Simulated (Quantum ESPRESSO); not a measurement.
# ZnS (F-43m): modes at Γ and the response to a field, part 2 of 2

Which modes does ZnS (F-43m) have at the zone centre?

Quantum ESPRESSO 7.5; DFT LDA, scalar-relativistic, plane waves, JTH PAW pseudopotentials.

So far. Step 2 (A first look): A gap of 1.8 eV opens on this mesh, so the crystal is taken as an insulator; the start stands at -5.0 GPa. Step 4 (Ground state): The cell stands at -0.047 GPa, close enough for phonons. The relaxed cell has a = 5.294 Å (conventional setting).

The database entry behind the starting cell differs from later determinations by our own check (about 0.1 % short), so it need not match the best structure at ambient conditions.

### 5. Zone-centre response

At q = 0 one unit cell holds all displacements; symmetry groups them into irreducible representations that are solved one by one. The response to a field gives ε∞ and the Born charges, which polar modes need.

ph.in reads:

```
phonons
 &inputph
    prefix='x',
    outdir='./tmp',
    fildyn='g.dyn',
    tr2_ph=1.0d-18,
    epsil=.true.,
 /
0.000000000000 0.000000000000 0.000000000000
```

Command:

```
> OMP_NUM_THREADS=1 mpirun -n 4 ph.x -nk 4 -in ph.in > ph.out
```

What it wrote:

```text
[banners, grids, parts of the stress and lines that vanish by symmetry left out]
[banner, memory and clock lines left out]
Program PHONON v.7.5

     ./tmp/x.save/

     file Zn.upf: wavefunction(s)  0S 0P 0P 3D 0D renormalized
     file S.upf: wavefunction(s)  3S 0S 3P 0P renormalized

     IMPORTANT: XC functional enforced from input :
     Exchange-correlation= PW
                           (   1   4   0   0   0   0   0)
     Any further DFT definition will be discarded
     Please, verify this is what you really want

     G-vector sticks info

     Check: negative core charge=   -0.000001

     negative rho (up, down):  5.314E-02 0.000E+00
     Reading collected, re-writing distributed wavefunctions in ./tmp/

     Number and degeneracy of irreps per q-point
       N         xq(1)         xq(2)         xq(3)   N irreps
       1   0.000000000   0.000000000   0.000000000       2
        3   3

     Calculation of q =    0.0000000   0.0000000   0.0000000

     phonons

     bravais-lattice index     =            2
     lattice parameter (alat)  =      10.0044  a.u.
     unit-cell volume          =     250.3332 (a.u.)^3
     number of atoms/cell      =            2
     number of atomic types    =            2
     kinetic-energy cut-off    =      60.0000  Ry
     charge density cut-off    =     480.0000  Ry
     convergence threshold     =      1.0E-18
     beta                      =       0.7000
     number of iterations used =            4
     Exchange-correlation= PW
                           (   1   4   0   0   0   0   0)

     celldm(1)=   10.00444  celldm(2)=    0.00000  celldm(3)=    0.00000
     celldm(4)=    0.00000  celldm(5)=    0.00000  celldm(6)=    0.00000

     crystal axes: (cart. coord. in units of alat)
               a(1) = ( -0.5000  0.0000  0.5000 )
               a(2) = (  0.0000  0.5000  0.5000 )
               a(3) = ( -0.5000  0.5000  0.0000 )

     reciprocal axes: (cart. coord. in units 2 pi/alat)
               b(1) = ( -1.0000 -1.0000  1.0000 )
               b(2) = (  1.0000  1.0000  1.0000 )
               b(3) = ( -1.0000  1.0000 -1.0000 )

     Atoms inside the unit cell:

     Cartesian axes

     site n.  atom      mass           positions (alat units)
        1  Zn     65.3800   tau(    1) = (   -0.25000    0.25000    0.25000  )
        2  S      32.0600   tau(    2) = (    0.00000    0.00000    0.00000  )

     Computing dynamical matrix for
                    q = (   0.0000000   0.0000000   0.0000000 )

     25 Sym.Ops. (with q -> -q+G )

     G cutoff = 1216.9343  (  44399 G-vectors)     FFT grid: ( 50, 50, 50)
     G cutoff =  608.4671  (  15665 G-vectors)  smooth grid: ( 36, 36, 36)
     number of k points=    29
                       cart. coord. in units 2pi/alat
        k(    1) = (   0.0000000   0.0000000   0.0000000), wk =   0.0039062
        k(    2) = (  -0.1250000   0.1250000  -0.1250000), wk =   0.0312500
        k(    3) = (  -0.2500000   0.2500000  -0.2500000), wk =   0.0312500
        [... further k-points left out ...]

     PseudoPot. # 1 for Zn read from file:
     ./pseudo/Zn.upf
     Pseudo is Projector augmented-wave + core cor, Zval = 12.0
     Shape of augmentation charge: SINC**2
     Using radial grid of 1049 points,  6 beta functions with:
                l(1) =   0
                l(2) =   0
                l(3) =   1
                l(4) =   1
                l(5) =   2
                l(6) =   2
     Q(r) pseudized with 0 coefficients

     PseudoPot. # 2 for S  read from file:
     ./pseudo/S.upf
     Pseudo is Projector augmented-wave + core cor, Zval =  6.0
     Shape of augmentation charge: SINC**2
     Using radial grid of  999 points,  4 beta functions with:
                l(1) =   0
                l(2) =   0
                l(3) =   1
                l(4) =   1
     Q(r) pseudized with 0 coefficients

     Mode symmetry, T_d (-43m)  point group:

     Electric field:
     Dielectric constant
     Born effective charges as d Force / d E

     Atomic displacements:
     There are    2 irreducible representations

     Representation     1      3 modes -  To be done

     Representation     2      3 modes -  To be done

     Alpha used in Ewald sum =   2.8000

     negative rho (up, down):  5.314E-02 0.000E+00

     Electric Fields Calculation

      iter #   1   av.it.:   8.0
      thresh= 1.000E-02 alpha_mix =  0.700 |ddv_scf|^2 =  5.221E-08

      iter #   2   av.it.:  14.4
      thresh= 2.285E-05 alpha_mix =  0.700 |ddv_scf|^2 =  6.078E-09

      iter #   3   av.it.:  14.4
      thresh= 7.796E-06 alpha_mix =  0.700 |ddv_scf|^2 =  3.962E-11

      iter #   4   av.it.:  14.7
      thresh= 6.295E-07 alpha_mix =  0.700 |ddv_scf|^2 =  5.357E-13

      iter #   5   av.it.:  14.7
      thresh= 7.319E-08 alpha_mix =  0.700 |ddv_scf|^2 =  2.546E-14

      iter #   6   av.it.:  14.3
      thresh= 1.596E-08 alpha_mix =  0.700 |ddv_scf|^2 =  2.718E-17

      iter #   7   av.it.:  15.6
      thresh= 5.213E-10 alpha_mix =  0.700 |ddv_scf|^2 =  1.462E-18

      iter #   8   av.it.:  15.9
      thresh= 1.209E-10 alpha_mix =  0.700 |ddv_scf|^2 =  3.734E-21

     End of electric fields calculation

          Dielectric constant in cartesian axis

          (       6.311542586       0.000000000       0.000000000 )
          (       0.000000000       6.311542586       0.000000000 )
          (       0.000000000       0.000000000       6.311542586 )

          Effective charges (d Force / dE) in cartesian axis without acoustic sum rule applied (asr)

           atom    1  Zn    Mean Z*:        1.90635
      Ex  (        1.90635        0.00000        0.00000 )
      Ey  (        0.00000        1.90635       -0.00000 )
      Ez  (        0.00000       -0.00000        1.90635 )
           atom    2  S     Mean Z*:       -1.92915
      Ex  (       -1.92915        0.00000        0.00000 )
      Ey  (        0.00000       -1.92915       -0.00000 )
      Ez  (        0.00000       -0.00000       -1.92915 )

          Effective charges Sum: Mean:       -0.02280
             -0.02280        0.00000        0.00000
              0.00000       -0.02280       -0.00000
              0.00000       -0.00000       -0.02280

          Effective charges (d Force / dE) in cartesian axis with asr applied:
           atom    1  Zn    Mean Z*:        1.91775
      E*x (        1.91775       -0.00000       -0.00000 )
      E*y (       -0.00000        1.91775        0.00000 )
      E*z (       -0.00000        0.00000        1.91775 )
           atom    2  S     Mean Z*:       -1.91775
      E*x (       -1.91775        0.00000        0.00000 )
      E*y (        0.00000       -1.91775       -0.00000 )
      E*z (        0.00000       -0.00000       -1.91775 )

     Representation #   1 modes #   1   2   3

     Self-consistent Calculation

      iter #   1   av.it.:   7.9
      thresh= 1.000E-02 alpha_mix =  0.700 |ddv_scf|^2 =  7.683E-08

      iter #   2   av.it.:  14.5
      thresh= 2.772E-05 alpha_mix =  0.700 |ddv_scf|^2 =  7.772E-09

      iter #   3   av.it.:  14.3
      thresh= 8.816E-06 alpha_mix =  0.700 |ddv_scf|^2 =  1.145E-10

      iter #   4   av.it.:  14.4
      thresh= 1.070E-06 alpha_mix =  0.700 |ddv_scf|^2 =  3.578E-13

      iter #   5   av.it.:  14.6
      thresh= 5.981E-08 alpha_mix =  0.700 |ddv_scf|^2 =  1.122E-14

      iter #   6   av.it.:  14.6
      thresh= 1.059E-08 alpha_mix =  0.700 |ddv_scf|^2 =  8.048E-17

[...]
End of self-consistent calculation

     Convergence has been achieved

     Representation #   2 modes #   4   5   6

     Self-consistent Calculation

[...]
iter #   2   av.it.:  14.9
      thresh= 1.022E-04 alpha_mix =  0.700 |ddv_scf|^2 =  1.212E-08

      iter #   3   av.it.:  14.9
      thresh= 1.101E-05 alpha_mix =  0.700 |ddv_scf|^2 =  7.644E-10

      iter #   4   av.it.:  14.8
      thresh= 2.765E-06 alpha_mix =  0.700 |ddv_scf|^2 =  4.130E-11

      iter #   5   av.it.:  15.0
      thresh= 6.426E-07 alpha_mix =  0.700 |ddv_scf|^2 =  1.614E-13

      iter #   6   av.it.:  15.7
      thresh= 4.018E-08 alpha_mix =  0.700 |ddv_scf|^2 =  1.289E-15

      iter #   7   av.it.:  14.9
      thresh= 3.590E-09 alpha_mix =  0.700 |ddv_scf|^2 =  6.325E-17

      iter #   8   av.it.:  15.1
      thresh= 7.953E-10 alpha_mix =  0.700 |ddv_scf|^2 =  4.803E-19

     End of self-consistent calculation

     Convergence has been achieved

     Number of q in the star =    1
     List of q in the star:
          1   0.000000000   0.000000000   0.000000000

          Dielectric constant in cartesian axis

          (       6.311542586       0.000000000       0.000000000 )
          (       0.000000000       6.311542586       0.000000000 )
          (       0.000000000       0.000000000       6.311542586 )

          Effective charges (d Force / dE) in cartesian axis without acoustic sum rule applied (asr)

           atom    1  Zn    Mean Z*:        1.90635
      Ex  (        1.90635        0.00000        0.00000 )
      Ey  (        0.00000        1.90635       -0.00000 )
      Ez  (        0.00000       -0.00000        1.90635 )
           atom    2  S     Mean Z*:       -1.92915
      Ex  (       -1.92915        0.00000        0.00000 )
      Ey  (        0.00000       -1.92915       -0.00000 )
      Ez  (        0.00000       -0.00000       -1.92915 )

          Effective charges Sum: Mean:       -0.02280
             -0.02280        0.00000        0.00000
              0.00000       -0.02280       -0.00000
              0.00000       -0.00000       -0.02280

          Effective charges (d Force / dE) in cartesian axis with asr applied:
           atom    1  Zn    Mean Z*:        1.91775
      E*x (        1.91775       -0.00000       -0.00000 )
      E*y (       -0.00000        1.91775        0.00000 )
      E*z (       -0.00000        0.00000        1.91775 )
           atom    2  S     Mean Z*:       -1.91775
      E*x (       -1.91775        0.00000        0.00000 )
      E*y (        0.00000       -1.91775       -0.00000 )
      E*z (        0.00000       -0.00000       -1.91775 )

     Diagonalizing the dynamical matrix

     q = (    0.000000000   0.000000000   0.000000000 )

 **************************************************************************
     freq (    1) =       0.166777 [THz] =       5.563085 [cm-1]
     freq (    2) =       0.166777 [THz] =       5.563085 [cm-1]
     freq (    3) =       0.166777 [THz] =       5.563085 [cm-1]
     freq (    4) =       8.731772 [THz] =     291.260567 [cm-1]
     freq (    5) =       8.731772 [THz] =     291.260567 [cm-1]
     freq (    6) =       8.731772 [THz] =     291.260567 [cm-1]
 **************************************************************************

     Mode symmetry, T_d (-43m)  point group:

     freq (   1-   3) =          5.6  [cm-1]   --> T_2  G_15 P_4   I+R
     freq (   4-   6) =        291.3  [cm-1]   --> T_2  G_15 P_4   I+R
```

Wall time 75 s (4 MPI ranks of Intel Xeon Platinum 8375C at 2.90GHz (Ice Lake), shared host).

Read from the output:

```yaml
miss_of_the_charge_sum_rule: 0.02280 e
largest_acoustic_frequency_at_the_zone_centre_before_the_sum_rule: 5.56 cm⁻¹
highest_optical_zone_centre_mode_no_lo_to_term: 291.3 cm⁻¹
lowest_optical_zone_centre_mode: 291.3 cm⁻¹
mean_high_frequency_dielectric_constant: 6.311
largest_born_charge_in_size_third_of_the_trace: 1.929 e
```

Born charge (rows field, columns displacement), before the sum rule (e), principal values of the symmetric part by kind of site:

| atom | atoms with these values | low | middle | high | mean |
| --- | --- | --- | --- | --- | --- |
| Zn1 | 1 | 1.91 | 1.91 | 1.91 | 1.91 |
| S2 | 1 | -1.93 | -1.93 | -1.93 | -1.93 |

In full for S2:

```
-1.93  0.00  0.00
 0.00 -1.93  0.00
 0.00  0.00 -1.93
```

High-frequency dielectric tensor:

```
6.31 0.00 0.00
0.00 6.31 0.00
0.00 0.00 6.31
```

The acoustic modes at Γ come out as far as 5.6 cm⁻¹ from zero, where they should vanish, a small numerical error; the Born charges miss their sum rule by 0.023 e, which is fair.

### 6. Modes with the sum rule

A rigid shift of the crystal must cost nothing, but grids and finite bases break this; the acoustic sum rule is imposed before the matrix is diagonalised again. With Born charges the intensities follow, and the static dielectric tensor.

dynmat.in reads:

```
 &input
    fildyn='g.dyn',
    asr='simple',
    fileig='dynmat.eig',
    lperm=.true.,
 /
```

Command:

```
> dynmat.x -in dynmat.in > dynmat.out
```

What it wrote:

```text
[banner, memory and clock lines left out]
Program DYNMAT v.7.5

     Reading Dynamical Matrix from file g.dyn
     ...Force constants read
     ...epsilon and Z* read
     A direction for q was not specified:TO-LO splitting will be absent

     Polarizability (A^3 units)
     multiply by 0.360944 for Clausius-Mossotti correction
        15.679516    0.000000    0.000000
         0.000000   15.679516    0.000000
         0.000000    0.000000   15.679516

     IR activities are in (D/A)^2/amu units

# mode   [cm-1]    [THz]      IR
    1     -0.00   -0.0000    0.0000
    2     -0.00   -0.0000    0.0000
    3     -0.00   -0.0000    0.0000
    4    291.23    8.7310    3.9444
    5    291.23    8.7310    3.9444
    6    291.23    8.7310    3.9444

Electronic dielectric permittivity tensor (relative, adimensional)
         6.311543    0.000000    0.000000
         0.000000    6.311543    0.000000
         0.000000    0.000000    6.311543

 ... with zone-center polar mode contributions
         8.985354    0.000000    0.000000
         0.000000    8.985354    0.000000
         0.000000    0.000000    8.985354
```

Run time: 0.58 s. Hardware: 1 thread.

This step gave:

| Property | Result |
| --- | --- |
| highest optical zone-centre mode (no LO-TO term) | 291.2 cm⁻¹ |
| lowest optical zone-centre mode | 291.2 cm⁻¹ |
| mean static dielectric constant | 8.985 |

Unit eigenvectors of the mass-weighted matrix after the sum rule; no LO-TO term. The modes at Γ (shares of kinetic energy by element, %):

| mode | frequency (cm⁻¹) | symmetry | Zn % | S % |
| --- | --- | --- | --- | --- |
| 1 | 0.0 | acoustic | 67 | 33 |
| 2 | 0.0 | acoustic | 67 | 33 |
| 3 | 0.0 | acoustic | 67 | 33 |
| 4 | 291.2 | T2 | 33 | 67 |
| 5 | 291.2 | T2 | 33 | 67 |
| 6 | 291.2 | T2 | 33 | 67 |

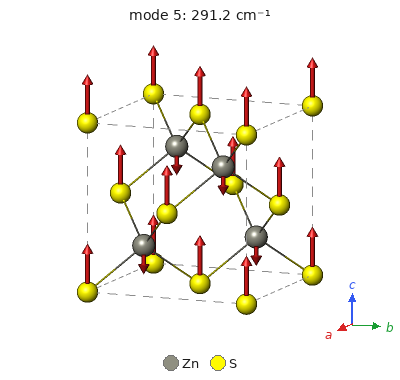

Displacement patterns of mode 5 at Γ; arrows are exaggerated. Bonds to atoms that aren't drawn are left out. Some periodic images of atoms are drawn too.

Degenerate modes summed, no LO-TO term. Infrared lines, with heights relative to the strongest:

| position (cm⁻¹) | lines merged | label | IR intensity, relative |
| --- | --- | --- | --- |
| 291 | 3 | T2 | 100 |

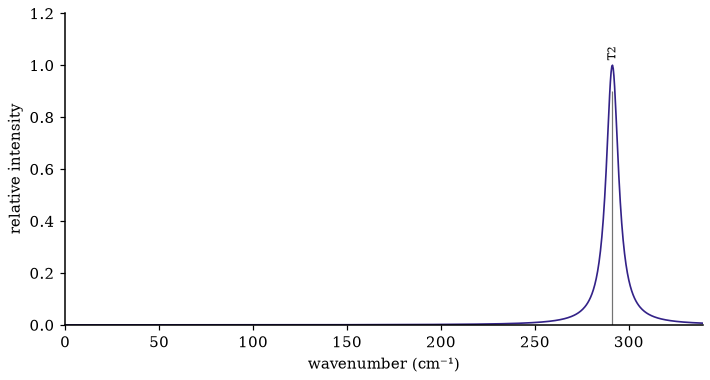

The infrared spectrum, broadened with Lorentzians of width 8 cm⁻¹; bars mark the lines.

Static dielectric tensor (ions relaxed, fixed cell):

```
8.99 0.00 0.00
0.00 8.99 0.00
0.00 0.00 8.99
```

The rule moves no optical mode by more than 0.1 cm⁻¹.

### 7. Modes along a direction of q (1 0 0)

A longitudinal polar mode sets up a macroscopic field that stiffens it; the term hangs on the direction from which q goes to zero.

dynmat.in reads:

```
 &input
    fildyn='g.dyn',
    asr='simple',
    fileig='dynmat.eig',
    q(1)=1.0,
    q(2)=0.0,
    q(3)=0.0,
 /
```

Command:

```
> dynmat.x -in dynmat.in > dynmat.out
```

What it wrote:

```text
[banner, memory and clock lines left out]
Program DYNMAT v.7.5

     Reading Dynamical Matrix from file g.dyn
     ...Force constants read
     ...epsilon and Z* read

     Polarizability (A^3 units)
     multiply by 0.360944 for Clausius-Mossotti correction
        15.679516    0.000000    0.000000
         0.000000   15.679516    0.000000
         0.000000    0.000000   15.679516

     IR activities are in (D/A)^2/amu units

# mode   [cm-1]    [THz]      IR
    1     -0.00   -0.0000    0.0000
    2     -0.00   -0.0000    0.0000
    3      0.00    0.0000    0.0000
    4    291.23    8.7310    3.9444
    5    291.23    8.7310    3.9444
    6    347.49   10.4175    3.9444
```

Elapsed: 0.58 s, on 1 thread.

This step gave:

* highest mode moved by the LO-TO term: 347.5 cm⁻¹

Zone-centre frequencies as printed; negative means imaginary. Modes:

| mode | frequency (cm⁻¹) |
| --- | --- |
| 1 | 0 |
| 2 | 0 |
| 3 | 0 |
| 4 | 291.2 |
| 5 | 291.2 |
| 6 | 347.5 |

The field moves one mode, from 291 to 348 cm⁻¹; the others stay.

### 8. What came out

| Item | Value |
| --- | --- |
| space group after relaxation | F-43m |
| volume per atom | 18.5 Å³ |
| gap on the k-mesh | 2.12 eV |
| highest optical zone-centre mode (no LO-TO term) | 291.2 cm⁻¹ |
| highest mode moved by the LO-TO term | 347.5 cm⁻¹ |
| mean high-frequency dielectric constant | 6.31 |
| largest Born charge in size (third of the trace) | 1.93 e |
| mean static dielectric constant | 8.99 |
| imaginary optical modes at the zone centre (no q mesh in this session) | none |

What this shows: At the LDA level the optical modes of ZnS (F-43m) at the zone centre (no LO-TO term) lie at 291 cm⁻¹. Along the directions run, the highest mode that the macroscopic field moves lies at 347 cm⁻¹. Lattice motion raises the mean dielectric constant from 6.311 to 8.985. The Born charge of Zn is 1.906 e against a formal charge of +2, close to the ionic value. The Lyddane-Sachs-Teller relation holds: (ωLO/ωTO)² is 1.42 and ε₀/ε∞ is 1.42. These are harmonic frequencies at zero temperature: anharmonic shifts and linewidths and thermal expansion are left out.

[Host names and launcher messages were left out of these logs when they were recorded.]

[Logs are printed without paths, hosts, clocks, repeated set-up lines and the standing remarks that a program may print on its own settings, such as how far it seeks lower states.]

[Hosts, paths, dates, database ids (printed as entryN), source tags and the programs' standing remarks are cut or masked in the printed files.]
